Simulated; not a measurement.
# Be2C: valence-band photoemission, part 2 of 3

Aim: the valence spectrum of Be2C from He I to hard X-rays, and which orbitals make each feature.

DFT, PBE, plane-wave PAW, default files, scalar-relativistic (the session's first sound run).

So far. Step 2 (The base run): At this level the gap is 1.17 eV on the path.

The database entry behind the starting cell differs from later determinations by our own check (0.1 to 0.3 % short, probably kX units), so it need not match the best structure at ambient conditions.

## Step 3: With RPBE

This step: DFT, RPBE, plane-wave PAW, default files, scalar-relativistic.

The run is repeated with RPBE on the same cell, to see how much the levels hang on the functional.

input.yaml

```yaml
crystal:
  lattice:
    - [0.0, 2.165, 2.165]
    - [2.165, 0.0, 2.165]
    - [2.165, 2.165, 0.0]
  atoms:
    - { symbol: C, position: [0.0, 0.0, 0.0] }
    - { symbol: Be, position: [0.75, 0.75, 0.75] }
    - { symbol: Be, position: [0.25, 0.25, 0.25] }
kpoints:
  mp_grid: { grid: [14, 14, 14] }
  band_path:
    path:
      - [[0.0, 0.0, 0.0], [0.5, 0.0, 0.5], [0.625, 0.25, 0.625]]
      - [[0.375, 0.375, 0.75], [0.0, 0.0, 0.0], [0.5, 0.5, 0.5], [0.5, 0.25, 0.75], [0.5, 0.0, 0.5]]
    npoints: 15
scf:
  occupations: { method: fermi_dirac, width: 0.05 }
  n_extra_bands: 10
hamiltonian:
  xc: rpbe
  pseudopotentials: { kind: paw }
output:
  forces: true
  stress: true
  dos:
    projected: true
    de: 0.05
    e_range: [-28, 12]
    nscf_kmesh: { grid: [24, 24, 24] }
  fatbands: true
```

The run is started by

```bash
> dft run input.yaml --threads 2 --pin off --max-ram 4096MiB --backend cpu --events-out ev --progress --plain --runs-dir out
```

Numbers of over 12 decimals in the logs are rounded to 6 here.

Log:

```text
[...]
Crystal: 3 atoms, lattice volume = 20.296 Å³
Basis set: ecut = 420 eV, 411 PW (Γ), exchange–correlation on 48×48×48 points (8 copies of the dense FFT grid, shifted against one another)
Bands: 14, of which v1, the nominal top of the filled ones, is band 4 counted from 1 (3 counted from 0)
Symmetry: 48 space group operations
[...]
k-points: 104 of 2744
[...]
SCF iter   1: F=—  HF=-440.217300 eV  |F-HF|=—  |Δ(HF+E_count)|=         —  Δρ=2.59e-3  dr2=6.21e-4  ethr=1.77e-3  ⟨swp⟩=5.5  Hψ=8415  notcnv=0  defer=63
[...]
SCF iter   6: F=-440.217602 eV  HF=-440.217602 eV  |F-HF|=1.27e-10  |Δ(HF+E_count)|=  9.91e-11  Δρ=1.25e-6  dr2=3.15e-10  ethr=7.91e-11  ⟨swp⟩=5.0  Hψ=5813  notcnv=0
SCF 1 converged in 6 iterations: F = -440.217602 eV  dr2 = 3.15e-10
[...]
NSCF: frozen V_eff on 92 k-points
[...]
SCF converged after 6 iterations
Free energy (F): -440.217602 eV
[...]
Internal energy: -440.217602 eV  (E = F + TS)
E sigma→0 (E₀):  -440.217602 eV
Entropy (-TS):   -0.000000 eV (-0.000 meV/atom)
Fermi energy:    10.277057 eV
[...]
--- Stress (GPa, compression-positive) ---
        3.992514       0.000000      -0.000000
       -0.000000       3.992514       0.000000
        0.000000       0.000000       3.992514
  P = ⅓ Tr σ = 3.9925 GPa (39.925 kbar)
--- Band table (eV; the first three rows and the last of 104) ---
  k-point 0: bands = [-5.4069, 9.6845, 9.6845, 9.6845, 13.8790, 13.8790, 13.8790, 16.4030, ... 6 higher]
  k-point 1: bands = [-5.3252, 8.9352, 9.5203, 9.5203, 14.1204, 14.1204, 14.3741, 16.6054, ... 6 higher]
  k-point 2: bands = [-5.0816, 7.3911, 9.1412, 9.1412, 14.6642, 14.6642, 15.1188, 17.2100, ... 6 higher]
  k-point 103: bands = [-1.4880, 3.5049, 3.5545, 4.0005, 14.9409, 18.3223, 18.3471, 20.2381, ... 6 higher]
```

Run time: 2.6 s. Hardware: 2 threads of Intel Xeon 6975P-C (Granite Rapids), shared host; peak memory 0.37 GiB.

Numbers from this step:

```
free energy                                    : -440.2176 eV
Fermi energy                                   : 10.28 eV
gap by band count                              : 1.159 eV
pressure                                       : 3.993 GPa
share of occupied states in no projected shell : 0.0694 of the occupied states in the window
gap on the path                                : 1.159 eV
```

The electronic bands at the labelled points (eV, zero at the Fermi level; v1 is the highest filled band, c1 the lowest empty one):

| point | v4 | v3 | v2 | v1 | c1 | c2 | c3 |
| --- | --- | --- | --- | --- | --- | --- | --- |
| Γ | -15.70 | -0.61 | -0.61 | -0.61 | 3.59 | 3.59 | 3.59 |
| X | -12.08 | -7.40 | -5.32 | -5.32 | 0.55 | 5.11 | 12.74 |
| U | -11.93 | -7.45 | -6.91 | -4.58 | 2.69 | 7.70 | 11.00 |
| jump to K | -11.93 | -7.45 | -6.91 | -4.58 | 2.69 | 7.70 | 11.00 |
| Γ | -15.70 | -0.61 | -0.61 | -0.61 | 3.59 | 3.59 | 3.59 |
| L | -12.84 | -9.34 | -2.43 | -2.43 | 4.45 | 4.45 | 6.38 |
| W | -11.76 | -6.85 | -6.52 | -6.52 | 5.12 | 7.55 | 8.95 |
| X | -12.08 | -7.40 | -5.32 | -5.32 | 0.55 | 5.11 | 12.74 |

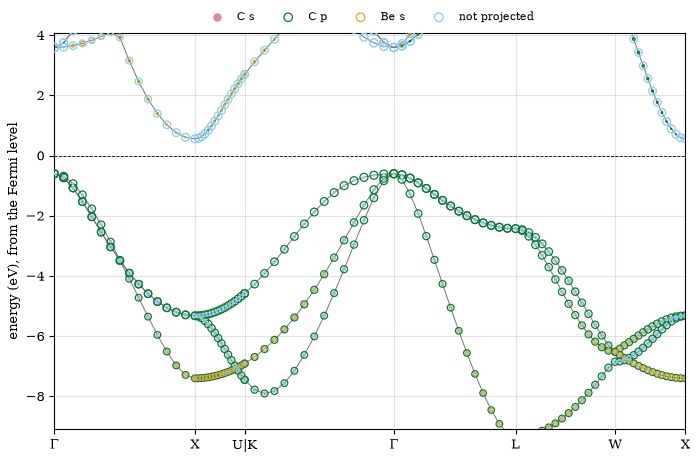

Electronic bands along the path; dots are coloured as in the legend, and their area grows with the weight.

The DOS has structure finer than the step of the table below, so its rows give means over 2 eV, whole bins alone (the curve runs from -17.2 to 11.9 eV). Peaks (eV: height): total -12.0: 1.17, -5.3: 1.21, 4.4: 1.75, 6.4: 1.32; C 2p -7.2: 0.820, -5.3: 0.961, 10.0: 0.126; C 2s -12.0: 1.05, 6.4: 0.168; Be 2s -12.8: 0.245, -7.2: 0.226, 6.4: 0.405; Be 2p* 4.4: 1.51, 10.0: 0.756.

* holds the states left over by the projection beside any projected weight of its own. DOS against E, zero at the Fermi level; means over each step; values in states/eV/cell:

```csv
E (eV),total,C 2p,C 2s,Be 2s,Be 2p*
-16,0.0497,0.00107,0.0173,0.0311,0
-14,0.402,0.0223,0.203,0.172,0
-12,0.548,0.0130,0.426,0.0896,0.00349
-10,0.0240,0.0163,3.0e-4,0.00664,6.7e-4
-8,0.612,0.426,0.0366,0.112,0.0376
-6,0.838,0.628,0.0456,0.0945,0.0696
-4,1.000,0.818,0.0252,0.0401,0.117
-2,0.505,0.443,0.00777,0.00575,0.0488
0,0.0283,0.0198,6.0e-4,1.4e-4,0.00777
2,0.157,0.00672,0.0100,0.0109,0.129
4,0.894,0.0437,0.0245,0.0892,0.737
6,1.08,0.0502,0.0856,0.301,0.646
8,0.971,0.0880,0.0488,0.273,0.561
10,0.962,0.104,0.0241,0.204,0.630
```

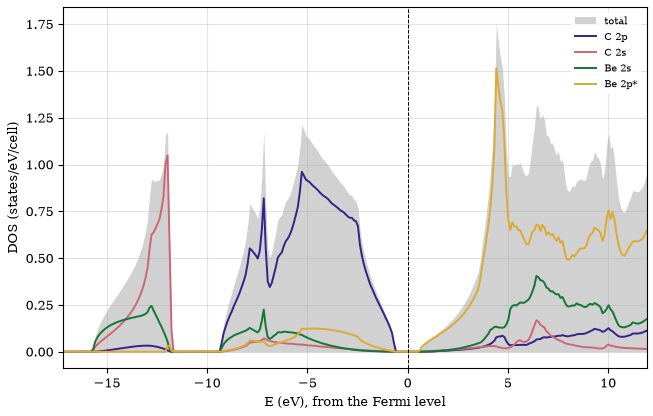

DOS, plotted against E.

This run's widths, added to any smearing of the DOS itself: Gaussian 0.1 eV, Lorentzian 0.1 eV plus 0.08 an eV of depth. Table of intensity by binding energy, zero at the Fermi level; values in % of the maximum within 13 eV:

```
binding energy (eV)  21.2 eV  40.8 eV  1486.7 eV  8047.8 eV
                0.0     2.72     2.86      0.613      0.544
                2.5     74.3     73.1       5.59       3.89
                5.0     99.7     99.8       13.4       10.8
                7.5     59.9     62.9       16.7       14.9
               10.0     5.28     8.94       8.62       8.44
               12.5        -     47.4       99.0       99.0
               15.0        -     14.3       23.8       23.3
```

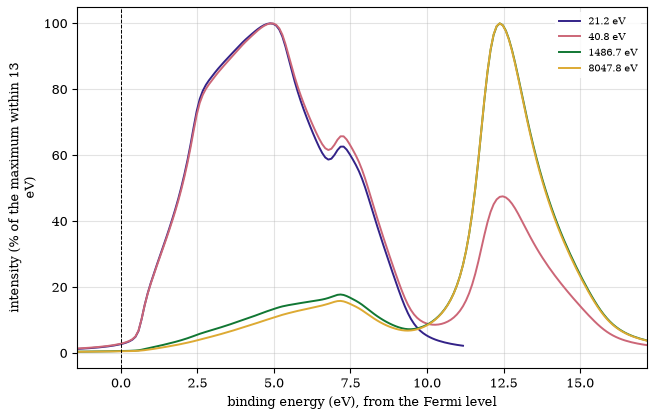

Intensity against binding energy.

Spectra as before, but with a recipe of its own (widths, and in some runs the light), which changes peak heights and what is resolved: Gaussian 0.1 eV, Lorentzian 0.1 eV plus 0.08 times the binding energy, linear light, analyser at 0°, Fermi edge at 300 K; some photon energies differ too.

The two runs compared:

| quantity | this run | base run | difference |
| --- | --- | --- | --- |
| gap on the path (eV) | 1.159 | 1.17 | -0.0110 |

At this level the gap is 1.16 eV on the path.

## Step 4: A coarser DOS mesh

This step: DFT, PBE, plane-wave PAW, default files, scalar-relativistic.

A coarser mesh is cheaper; this run shows what it does to the DOS. The DOS is also smeared by Gaussians here, in place of tetrahedra.

input.yaml, the sections that differ from step 3:

```yaml
kpoints:
  mp_grid: { grid: [14, 14, 14] }
hamiltonian:
  xc: pbe
  pseudopotentials: { kind: paw }
output:
  forces: true
  stress: true
  dos:
    projected: true
    de: 0.05
    e_range: [-28, 12]
    nscf_kmesh: { grid: [6, 6, 6] }
    method: { smearing: { sigma: 0.3, scheme: gaussian } }
# crystal, scf: as in step 3
```

Log:

```text
[...]
Crystal: 3 atoms, lattice volume = 20.296 Å³
Basis set: ecut = 420 eV, 411 PW (Γ), exchange–correlation on 48×48×48 points (8 copies of the dense FFT grid, shifted against one another)
Bands: 14, of which v1, the nominal top of the filled ones, is band 4 counted from 1 (3 counted from 0)
Symmetry: 48 space group operations
[...]
k-points: 104 of 2744
[...]
SCF iter   1: F=—  HF=-437.172255 eV  |F-HF|=—  |Δ(HF+E_count)|=         —  Δρ=6.53e-4  dr2=1.79e-5  ethr=1.77e-3  ⟨swp⟩=5.5  Hψ=8470  notcnv=0  defer=59
[...]
SCF iter   6: F=-437.172417 eV  HF=-437.172417 eV  |F-HF|=4.63e-10  |Δ(HF+E_count)|=   2.61e-9  Δρ=1.84e-6  dr2=7.29e-10  ethr=1.66e-10  ⟨swp⟩=5.1  Hψ=5768  notcnv=0
SCF 1 converged in 6 iterations: F = -437.172417 eV  dr2 = 7.29e-10
[...]
SCF converged after 6 iterations
Free energy (F): -437.172417 eV
[...]
Internal energy: -437.172417 eV  (E = F + TS)
E sigma→0 (E₀):  -437.172417 eV
Entropy (-TS):   -0.000000 eV (-0.000 meV/atom)
Fermi energy:    10.176517 eV
[...]
--- Stress (GPa, compression-positive) ---
       -0.214758       0.000000      -0.000000
       -0.000000      -0.214758      -0.000000
        0.000000      -0.000000      -0.214758
  P = ⅓ Tr σ = -0.2148 GPa (-2.148 kbar)
--- Band table (eV; the first three rows and the last of 104) ---
  k-point 0: bands = [-5.4484, 9.5787, 9.5787, 9.5787, 13.7140, 13.7140, 13.7140, 16.3197, ... 6 higher]
  k-point 1: bands = [-5.3670, 8.8297, 9.4131, 9.4131, 13.9559, 13.9559, 14.2148, 16.5138, ... 6 higher]
  k-point 2: bands = [-5.1242, 7.2893, 9.0319, 9.0319, 14.4999, 14.4999, 14.9783, 17.0913, ... 6 higher]
  k-point 103: bands = [-1.5345, 3.3938, 3.4674, 3.9065, 14.8275, 18.1935, 18.2110, 20.0893, ... 6 higher]
```

It took 0.67 s on 2 threads; peak memory 0.36 GiB; 1.2 s of CPU time.

Numbers from this step:

- free energy: -437.1724 eV
- Fermi energy: 10.18 eV
- gap by band count: 1.170 eV
- pressure: -0.2148 GPa
- share of occupied states in no projected shell: 0.0705 of the occupied states in the window
- DOS at the Fermi level: 0.0027 states/eV/cell

This run's widths, added to any smearing of the DOS itself: Gaussian 0.35 eV, Lorentzian 0.2 eV plus 0.05 an eV of depth. Intensity against binding energy, zero at the Fermi level; values in % of the maximum within 13 eV:

| binding energy (eV) | 21.2 eV | 150 eV | 1486.7 eV | 2150 eV | 8047.8 eV |
| --- | --- | --- | --- | --- | --- |
| 0 | 3.35 | 2.32 | 0.666 | 0.588 | 0.459 |
| 2 | 42.4 | 26.4 | 5.62 | 4.66 | 3.07 |
| 4 | 94.8 | 60.5 | 13.9 | 11.7 | 8.03 |
| 6 | 74.8 | 55.7 | 18.8 | 17.0 | 13.9 |
| 8 | 48.8 | 39.6 | 15.2 | 14.0 | 11.9 |
| 10 | 4.52 | 9.41 | 7.15 | 7.04 | 6.83 |
| 12 | - | 91.1 | 91.7 | 91.8 | 91.9 |
| 14 | - | 45.8 | 43.1 | 42.9 | 42.4 |
| 16 | - | 7.83 | 7.16 | 7.11 | 6.98 |

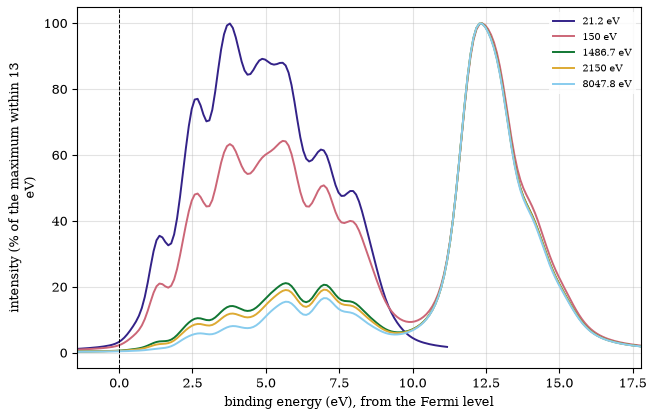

Intensity against binding energy.

Maxima picked by a test of local sharpness, so broad peaks and shoulders can be missing; peaks within 0.45 eV of a curve's cut are left out. Valence peaks, by row:

| photon energy (eV) | binding energy (eV) | height (% of the maximum within 13 eV) | main shell | its share (%) |
| --- | --- | --- | --- | --- |
| 21.2 | 7.95 | 49.21 | C 2p | 91.89 |
| 21.2 | 6.9 | 61.74 | C 2p | 92.39 |
| 21.2 | 5.55 | 88.06 | C 2p | 94.11 |
| 21.2 | 4.9 | 89.22 | C 2p | 95.56 |
| 21.2 | 3.75 | 100 | C 2p | 96.22 |
| 21.2 | 2.65 | 77.31 | C 2p | 97.16 |
| 21.2 | 1.4 | 35.58 | C 2p | 98.25 |
| 150 | 12.35 | 100 | C 2s | 92.03 |
| 150 | 7.9 | 40.05 | C 2p | 64.97 |
| 150 | 6.95 | 50.87 | C 2p | 64.33 |
| 150 | 5.6 | 64.37 | C 2p | 73.88 |
| 150 | 3.75 | 63.32 | C 2p | 87.39 |
| 150 | 2.65 | 48.43 | C 2p | 89.2 |
| 150 | 1.4 | 21.08 | C 2p | 95.38 |
| 1487 | 12.3 | 100 | C 2s | 96.17 |
| 1487 | 7 | 20.7 | C 2s | 62.86 |
| 1487 | 5.7 | 21.16 | C 2s | 54.21 |
| 1487 | 3.85 | 14.22 | C 2p | 50.98 |
| 1487 | 2.7 | 10.52 | C 2p | 53.9 |
| 2150 | 12.3 | 100 | C 2s | 96.47 |
| 2150 | 7 | 19.22 | C 2s | 67.93 |
| 2150 | 5.7 | 19.08 | C 2s | 60.3 |
| 2150 | 3.85 | 11.93 | C 2s | 45.91 |
| 2150 | 2.7 | 8.774 | C 2s | 49.68 |
| 8048 | 12.3 | 100 | C 2s | 97.12 |
| 8048 | 7 | 16.65 | C 2s | 78.93 |
| 8048 | 5.7 | 15.53 | C 2s | 74.57 |
| 8048 | 3.9 | 8.124 | C 2s | 68.1 |

Spectra as before, but with a recipe of its own (widths, and in some runs the light), which changes peak heights and what is resolved: Gaussian 0.35 eV, Lorentzian 0.2 eV plus 0.05 times the binding energy, unpolarised light, analyser at 45°, Fermi edge at 300 K; some photon energies differ too.

Side by side:

```
                               quantity  this run  base run  difference
DOS at the Fermi level (states/eV/cell)    0.0027         0      0.0027
```

## Step 5: Other settings

This step: DFT, PBE, plane-wave PAW, default files, scalar-relativistic; changed: scf.occupations.method = "tetrahedron_uncorrected".

Some settings are changed to see whether the read-outs move.

input.yaml, the sections that differ from step 4:

```yaml
scf:
  occupations: { method: tetrahedron_uncorrected }
  n_extra_bands: 10
output:
  forces: true
  stress: true
  dos:
    projected: true
    de: 0.05
    e_range: [-28, 12]
    nscf_kmesh: { grid: [24, 24, 24] }
# crystal, kpoints, hamiltonian: as in step 4
```

Log:

```text
[...]
Crystal: 3 atoms, lattice volume = 20.296 Å³
Basis set: ecut = 420 eV, 411 PW (Γ), exchange–correlation on 48×48×48 points (8 copies of the dense FFT grid, shifted against one another)
Bands: 14, of which v1, the nominal top of the filled ones, is band 4 counted from 1 (3 counted from 0)
Symmetry: 48 space group operations
[...]
k-points: 104 of 2744
[...]
SCF iter   1: F=—  HF=-437.172245 eV  |F-HF|=—  |Δ(HF+E_count)|=         —  Δρ=6.52e-4  dr2=1.80e-5  ethr=1.77e-3  ⟨swp⟩=6.1  Hψ=8251  notcnv=0  defer=76
[...]
SCF iter   6: F=-437.172417 eV  HF=-437.172417 eV  |F-HF|=4.54e-10  |Δ(HF+E_count)|=   2.80e-9  Δρ=1.82e-6  dr2=7.14e-10  ethr=1.76e-10  ⟨swp⟩=3.7  Hψ=5842  notcnv=0
SCF 1 converged in 6 iterations: F = -437.172417 eV  dr2 = 7.14e-10
[...]
SCF converged after 6 iterations
Free energy (F): -437.172417 eV
[...]
Internal energy: -437.172417 eV  (E = F + TS)
E sigma→0 (E₀):  -437.172417 eV
Fermi energy:    9.578740 eV
[...]
--- Stress (GPa, compression-positive) ---
       -0.214756       0.000000      -0.000000
        0.000000      -0.214756       0.000000
       -0.000000       0.000000      -0.214756
  P = ⅓ Tr σ = -0.2148 GPa (-2.148 kbar)
--- Band table (eV; the first three rows and the last of 104) ---
  k-point 0: bands = [-5.4484, 9.5787, 9.5787, 9.5787, 13.7140, 13.7140, 13.7140, 16.3197, ... 6 higher]
  k-point 1: bands = [-5.3670, 8.8297, 9.4131, 9.4131, 13.9559, 13.9559, 14.2148, 16.5138, ... 6 higher]
  k-point 2: bands = [-5.1242, 7.2893, 9.0319, 9.0319, 14.4999, 14.4999, 14.9783, 17.0913, ... 6 higher]
  k-point 103: bands = [-1.5345, 3.3938, 3.4674, 3.9065, 14.8275, 18.1935, 18.2110, 20.0893, ... 6 higher]
```

The job ended after 1.5 s (2 threads; peak memory 0.37 GiB; 2.8 s of CPU time).

Numbers from this step:

| Item | Value |
| --- | --- |
| Fermi energy | 9.579 eV |
| gap on the k-mesh | 1.170 eV |
| zero of energy | valence-band maximum |
| share of occupied states in no projected shell | 0.0732 of the occupied states in the window |

Maxima picked by a test of local sharpness, so broad peaks and shoulders can be missing; peaks within 0.45 eV of a curve's cut are left out. Valence peaks, by row:

```csv
photon energy (eV),binding energy (eV),height (% of the maximum within 13 eV),main shell,its share (%)
21.2,6.6,61.64,C 2p,91.35
21.2,4.3,100,C 2p,95.05
100,11.75,100,C 2s,90.27
100,6.6,62.14,C 2p,69.94
100,4.4,86.05,C 2p,85.01
1487,11.7,100,C 2s,96.17
1487,6.55,19.13,C 2s,64.31
5950,11.7,100,C 2s,96.97
5950,6.55,16.14,C 2s,76.88
```

Spectra as before, but with a recipe of its own (widths, and in some runs the light), which changes peak heights and what is resolved: Gaussian 0.2 eV, Lorentzian 0.05 eV plus 0.08 times the binding energy, unpolarised light, analyser at 54.7°, Fermi edge at 300 K; some photon energies differ too.

The free energy moves by 0.0 meV an atom against the base run.

(Continued in part 3 of 3.)

[Logs are printed without paths, hosts, clocks, repeated set-up lines and the standing remarks that a program may print on its own settings, such as how far it seeks lower states.]

[Hosts, paths, dates, database ids (printed as entryN), source tags and the programs' standing remarks are cut or masked in the printed files.]

[Maps of the electrostatic potential energy from the program leave out the sawtooth potential of an applied field or a dipole correction, so their vacuum need not be flat; work functions include it.]

[Peak lists hold at most the 14 tallest peaks of each spectrum; further lines can be left out.]
